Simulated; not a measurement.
## CH$_{6}$Cl$_{2}$Si: single-point calculation

System: CH$_{6}$Cl$_{2}$Si.
Method: RKS PBE0-D4/def2-TZVPP.

The geometry is a transition state. The reaction was set up to form Si1–H7 and C2–H6 and to break Si1–C2 and H6–H7 (atoms counted from 1 in the order of the input); sticks are drawn by distance alone. The geometry comes from this level: PBE0-D4/def2-TZVP.

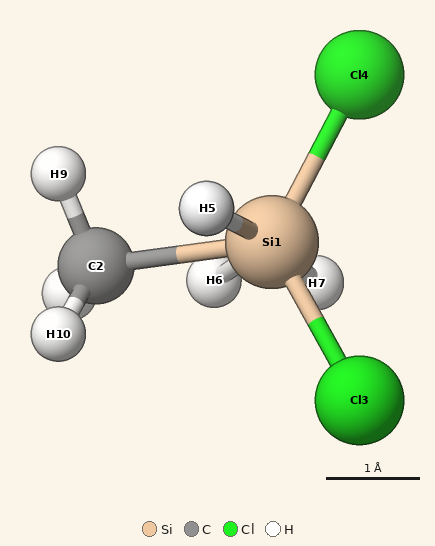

**Figure 1.** The structure (ball-and-stick view, seen at a tilt; atoms are numbered from 1 in the order of the input).

### Input
```yaml
crystal:
  periodic: [false, false, false]
  atoms:
    - {symbol: Si, position_ang: [-0.584181, 0.590613, -0.410026]}
    - {symbol: C, position_ang: [0.968775, -0.608525, 0.364118]}
    - {symbol: Cl, position_ang: [-1.655379, -0.190002, -1.994250]}
    - {symbol: Cl, position_ang: [-1.216470, 2.162961, 0.770725]}
    - {symbol: H, position_ang: [0.451464, 1.312367, -1.188585]}
    - {symbol: H, position_ang: [-0.399144, -0.637924, 0.605799]}
    - {symbol: H, position_ang: [-1.479366, -0.389243, 0.566121]}
    - {symbol: H, position_ang: [0.945704, -1.444171, 1.077689]}
    - {symbol: H, position_ang: [1.591561, 0.180941, 0.785870]}
    - {symbol: H, position_ang: [1.376937, -0.976917, -0.577460]}
basis:
  gaussian: {orbitals: def2-TZVPP}
hamiltonian: {xc: pbe0, dispersion: d4}
output: {orbitals: {seedname: orbitals}}
```

Run on 4 threads of AMD EPYC, 15 GiB of memory available, shared host.

Run as:
```bash
dft run in.yaml --threads 4 --pin off --events-out ev --progress --plain --max-ram 9574MiB
```

### Log
```
Functional definition: PBE0
  name "PBE0"
  cite "Adamo & Barone, J. Chem. Phys. 110, 6158 (1999) doi:10.1063/1.478522"
  cite "Perdew, Burke & Ernzerhof, Phys. Rev. Lett. 77, 3865 (1996) doi:10.1103/PhysRevLett.77.3865"
  parent pbe
  parameter a = 0.25
  parameter kappa = 0.804
  parameter beta = 0.06672455060314922
  exchange = (1 - a)*pbe_x(kappa = kappa, mu = beta*pi^2/3) + a*exact_x
  correlation = pbe_c(beta = beta)
1475 factors; their error is unknown
mean field evaluation 1: about -34041.1685 eV, gradient 4.6e1 eV
mean field evaluation 2: about -34038.7486 eV, gradient 5.2e1 eV
mean field evaluation 4: about -34045.9574 eV, gradient 2.1e0 eV
mean field evaluation 8: about -34045.9686 eV, gradient 1.4e-1 eV
mean field evaluation 16: about -34046.0426 eV, gradient 1.5e-4 eV
mean field -34046.04259862 eV, -1251.1689882629 hartree, gradient 3.2e-5 eV, S^2 0.000000; 0 other end points of the search recorded, 0 dependent functions left out
reference -34046.04262866 eV, -1251.1689893667 hartree; 30, 30 occupied and 211, 211 virtual orbitals, 1475 factors
Total energy: -34046.25113895 eV, -1251.1766519787 hartree
```

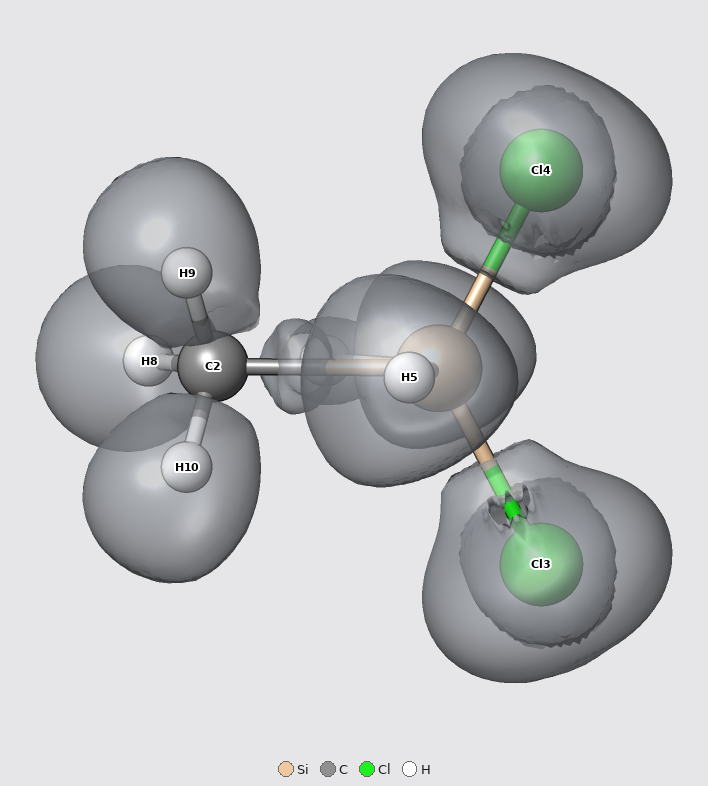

**Figure 2.** Isosurface of the electron localisation function at 0.8 (grey), seen face on. Core shells and regions of very low density are left out.

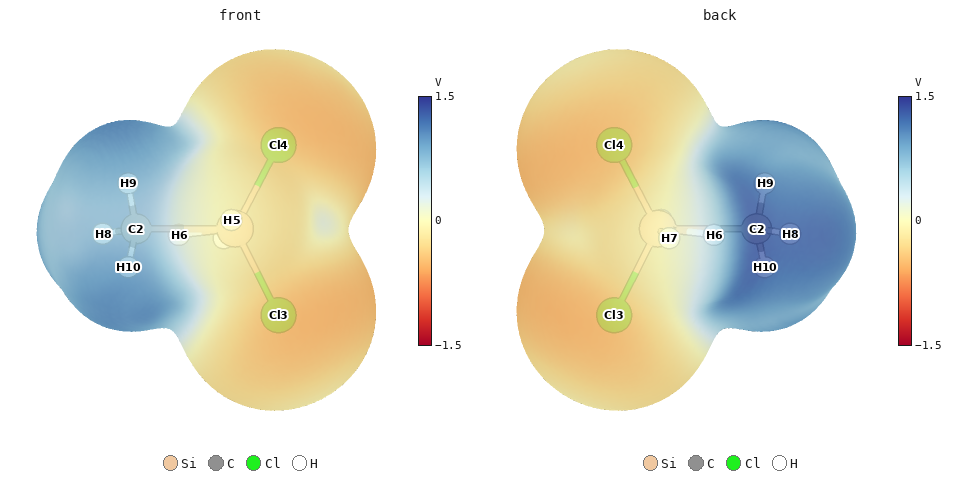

**Figure 3.** The electrostatic potential painted on the density surface at 0.001 e/bohr³, seen face on and from behind; the colour scale runs from red (negative) to blue (positive). A positive charge is drawn to the negative regions and a negative charge to the positive ones.

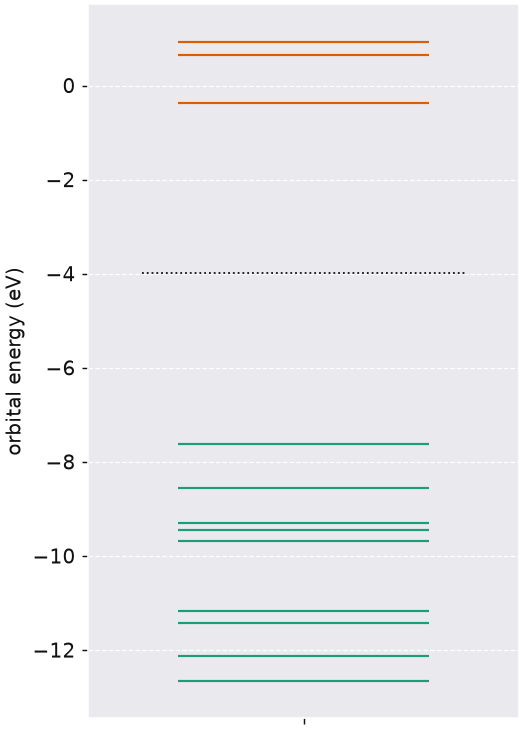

**Figure 4.** Orbital energies near the frontier; the dotted line parts filled from empty levels, and levels within 0.02 eV of each other stand side by side. Highest filled −7.61 eV, lowest empty −0.37 eV, 7.24 eV apart.

### Key numbers

| quantity | value |
| --- | --- |
| outcome | converged |
| total energy | −34046.2511 eV |
| mean-field energy | −34046.0426 eV |
| dispersion energy | −0.2085 eV |
| SCF solution under orbital rotations | stable |
| HOMO | −7.61 eV |
| LUMO | −0.37 eV |
| wall time | 1.2 s (CPU time 4.4 s) |
| peak memory | 0.67 GiB |
